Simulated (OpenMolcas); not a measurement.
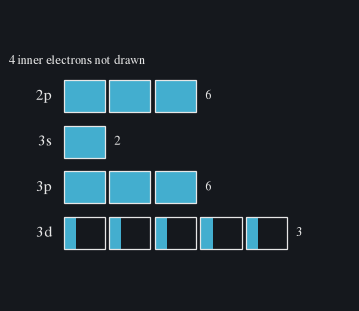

**Figure 1.** The outer shells of the leading configuration of the lowest level: a box for each of the 2l + 1 orbitals, shaded by the share of the shell that is filled, with the electron count at the right.

**Mn⁴⁺: multiconfigurational calculation**

Mn⁴⁺, among 4 point charges of −2 e at 1.81 Å, tetrahedron (Td), whose field is part of the energies. Computed at this level: state-averaged SS-CASPT2, IPEA shift 0.25, imaginary shift 0.1 hartree, closed shells 3s 3p correlated, active space 3 electrons in the shell 3d, basis ANO-RCC-VDZP, DKH2 scalar Hamiltonian, spin-orbit coupling by RASSI with atomic mean-field integrals (OpenMolcas).

### Input file
```
&GATEWAY
Coord
1

Mn 0.0 0.0 0.0
Basis=ANO-RCC-VDZP
Group=NoSym
NoMove
AngMom=0.0 0.0 0.0
AMFI
XField
4 Angstrom 0
1.045004 1.045004 1.045004 -2.000000
1.045004 -1.045004 -1.045004 -2.000000
-1.045004 1.045004 -1.045004 -2.000000
-1.045004 -1.045004 1.045004 -2.000000
&SEWARD
&RASSCF
FileOrb=start.orb
Symmetry=1
Spin=4
nActEl=3 0 0
Inactive=9
Ras2=5
CIRoot=10 10 1
SDav=10
CIMx=300
Iter=120 100
PrWF=0.3
OrbListing=Nothing
MaxOrb=0
>>> COPY $Project.JobIph JOB001
&RASSCF
FileOrb=start.orb
Symmetry=1
Spin=2
nActEl=3 0 0
Inactive=9
Ras2=5
CIRoot=40 40 1
SDav=40
CIMx=300
Iter=120 100
PrWF=0.3
OrbListing=Nothing
MaxOrb=0
>>> COPY $Project.JobIph JOB002
&RASSI
NrOfJobIphs=2 10 40
1 2 3 4 5 6 7 8 9 10
1 2 3 4 5 6 7 8 9 10 11 12 13 14 15 16 17 18 19 20 21 22 23 24 25 26 27
28 29 30 31 32 33 34 35 36 37 38 39 40
IphNames
JOB001
JOB002
EJob
SpinOrbit
DIPRint=1.0
SOCoupling=1000.0
Subsets=2
Property=9
'ANGMOM' 1 'ANGMOM' 2 'ANGMOM' 3 'MLTPL  1' 1 'MLTPL  1' 2 'MLTPL  1' 3
'AMFI' 1 'AMFI' 2 'AMFI' 3
SOProperty=3
'ANGMOM' 1 'ANGMOM' 2 'ANGMOM' 3
>>> COPY JOB001 $Project.JobIph
&CASPT2
Multistate=10 1 2 3 4 5 6 7 8 9 10
NoMult
Frozen=5
IPEA=0.25
Imaginary=0.1
MaxIter=60
WThr=0.0 0.3 0.05
PrWF=0.5
NoMix
>>> COPY JOB002 $Project.JobIph
&CASPT2
Multistate=40 1 2 3 4 5 6 7 8 9 10 11 12 13 14 15 16 17 18 19 20 21 22
23 24 25 26 27 28 29 30 31 32 33 34 35 36 37 38 39 40
NoMult
Frozen=5
IPEA=0.25
Imaginary=0.1
MaxIter=60
WThr=0.0 0.3 0.05
PrWF=0.5
NoMix
```

The file start.orb holds starting orbitals from an earlier step. A driver script formed the levels outside the program, from RASSI's spin-orbit matrix and the CASPT2 energies (for multi-state variants, the effective Hamiltonian), averaged over the components of each term or state. The log and the time are those of the CASPT2 step.

Run as:
```bash
OMP_NUM_THREADS=1 MOLCAS_MEM=1689 MOLCAS_PROJECT=a pymolcas a.inp > a.log  # once for each step of the input, in one work folder
```

### Log (extracts)
```
--- CASPT2 ---
Orbital specifications:
      -----------------------

      Symmetry species                           1
                                                 a
      Frozen orbitals                            5
      Inactive orbitals                          4
      Active orbitals                            5
      Secondary orbitals                        20
      Deleted orbitals                           0
      Number of basis functions                 34
Type of calculation                        SS-CASPT2
      Fock operator                              state-specific
      IPEA shift                                 0.25
      Real shift                                 0.00
      Imaginary shift                            0.10
      The input orbitals will be transformed to quasi-canonical
Reference energy:       -1162.9162532248
      E2 (Non-variational):      -0.2284563249
      Shift correction:          -0.0000534782
      E2 (Variational):          -0.2285098031
      Total energy:           -1163.1447630279
      Residual norm:              0.0000002294
      Reference weight:           0.96761
      Contributions to the CASPT2 correlation energy
      Active & Virtual Only:         -0.0117025113
      One Inactive Excited:          -0.0999520001
      Two Inactive Excited:          -0.1168018136
Reference energy:       -1162.9162532248
      E2 (Non-variational):      -0.2298297630
      Shift correction:          -0.0000550974
      E2 (Variational):          -0.2298848605
      Total energy:           -1163.1461380853
      Residual norm:              0.0000003112
      Reference weight:           0.96714
      Contributions to the CASPT2 correlation energy
      Active & Virtual Only:         -0.0119666413
      One Inactive Excited:          -0.1005640233
      Two Inactive Excited:          -0.1172990984
::    CASPT2 Root  1     Total energy:  -1163.14476303
::    CASPT2 Root  2     Total energy:  -1163.14613809
::    CASPT2 Root  3     Total energy:  -1163.14491045
::    CASPT2 Root  4     Total energy:  -1163.14146753
::    CASPT2 Root  5     Total energy:  -1163.13972485
::    CASPT2 Root  6     Total energy:  -1163.14064359
::    CASPT2 Root  7     Total energy:  -1163.12927266
::    CASPT2 Root  8     Total energy:  -1163.06370412
::    CASPT2 Root  9     Total energy:  -1163.06411757
::    CASPT2 Root 10     Total energy:  -1163.06411369
--- CASPT2 ---
Orbital specifications:
      -----------------------

      Symmetry species                           1
                                                 a
      Frozen orbitals                            5
      Inactive orbitals                          4
      Active orbitals                            5
      Secondary orbitals                        20
      Deleted orbitals                           0
      Number of basis functions                 34
Type of calculation                        SS-CASPT2
      Fock operator                              state-specific
      IPEA shift                                 0.25
      Real shift                                 0.00
      Imaginary shift                            0.10
      The input orbitals will be transformed to quasi-canonical
Reference energy:       -1162.8218732567
      E2 (Non-variational):      -0.2375913164
      Shift correction:          -0.0000623455
      E2 (Variational):          -0.2376536619
      Total energy:           -1163.0595269186
      Residual norm:              0.0000002004
      Reference weight:           0.96525
      Contributions to the CASPT2 correlation energy
      Active & Virtual Only:         -0.0137156078
      One Inactive Excited:          -0.1047946688
      Two Inactive Excited:          -0.1190810398
Reference energy:       -1162.8218732567
      E2 (Non-variational):      -0.2375980167
      Shift correction:          -0.0000623995
      E2 (Variational):          -0.2376604162
      Total energy:           -1163.0595336729
      Residual norm:              0.0000002001
      Reference weight:           0.96525
      Contributions to the CASPT2 correlation energy
      Active & Virtual Only:         -0.0137147671
      One Inactive Excited:          -0.1048012566
      Two Inactive Excited:          -0.1190819930
::    CASPT2 Root  1     Total energy:  -1163.05952692
::    CASPT2 Root  2     Total energy:  -1163.05953367
::    CASPT2 Root  3     Total energy:  -1163.06022850
::    CASPT2 Root  4     Total energy:  -1163.06024489
::    CASPT2 Root  5     Total energy:  -1163.06024109
::    CASPT2 Root  6     Total energy:  -1163.05801998
::    CASPT2 Root  7     Total energy:  -1163.05810142
::    CASPT2 Root  8     Total energy:  -1163.05797387
::    CASPT2 Root  9     Total energy:  -1163.05663316
::    CASPT2 Root 10     Total energy:  -1163.03331417
::    CASPT2 Root 11     Total energy:  -1163.03341976
::    CASPT2 Root 12     Total energy:  -1163.03341520
::    CASPT2 Root 13     Total energy:  -1163.02491767
::    CASPT2 Root 14     Total energy:  -1163.02485631
::    CASPT2 Root 15     Total energy:  -1163.02486639
::    CASPT2 Root 16     Total energy:  -1163.02531521
::    CASPT2 Root 17     Total energy:  -1163.02531226
::    CASPT2 Root 18     Total energy:  -1163.02531936
::    CASPT2 Root 19     Total energy:  -1163.02334006
::    CASPT2 Root 20     Total energy:  -1163.02335702
::    CASPT2 Root 21     Total energy:  -1163.01952847
::    CASPT2 Root 22     Total energy:  -1163.01954076
::    CASPT2 Root 23     Total energy:  -1163.01953889
::    CASPT2 Root 24     Total energy:  -1163.02654553
::    CASPT2 Root 25     Total energy:  -1163.02667986
::    CASPT2 Root 26     Total energy:  -1163.02389964
::    CASPT2 Root 27     Total energy:  -1163.02396351
::    CASPT2 Root 28     Total energy:  -1163.02396425
::    CASPT2 Root 29     Total energy:  -1162.95024892
::    CASPT2 Root 30     Total energy:  -1162.95036426
```

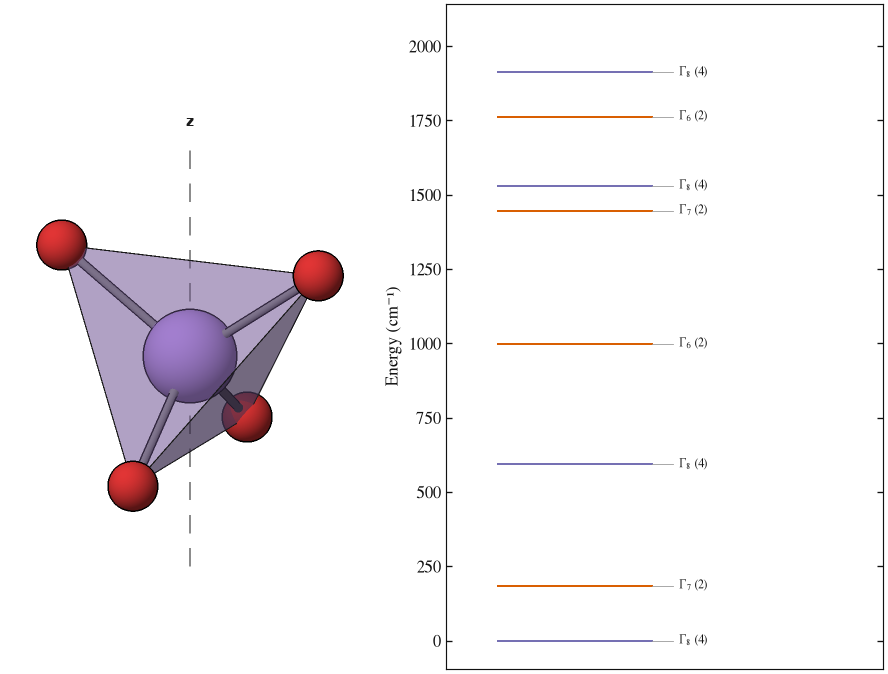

**Figure 2.** Mn⁴⁺ (3d³) among 4 point charges of −2 e at 1.81 Å, arranged as: tetrahedron (Td), with its levels. Labels give the representation in O, Td, D4 or D3 as the site allows (double group for half-integer spin) where it could be assigned and, in brackets, the degeneracy; spin-free states, where drawn, share the zero of the spin-orbit levels. The ground level is Γ₈, 4-fold degenerate, 100 % from states of spin multiplicity 4. The next level lies at 185 cm⁻¹ (Γ₇).

### Results in brief

- outcome: converged; degenerate states are split by up to 382 cm⁻¹
- energy of the lowest spin-free term: −1163.14527 hartree
- energy of the lowest spin-orbit level: −1163.14785 hartree
- CASPT2 correlation energy: −0.2290 hartree
- largest spread among components of a term: 382.5 cm⁻¹
- lowest reference weight: 0.960
- hardware: 1 thread of Arm Neoverse V1, 24 GiB of memory available, shared host
- wall time: 4 s

### Notes

The components of ⁴T2, which symmetry makes degenerate, are split by 382 cm⁻¹ in CASPT2, and those of 3 more by over 50 cm⁻¹. This is an artefact; the levels of such states rest on averages and are uncertain by about as much. To bear in mind: point charges lack covalency, field too small at true ligand charges.
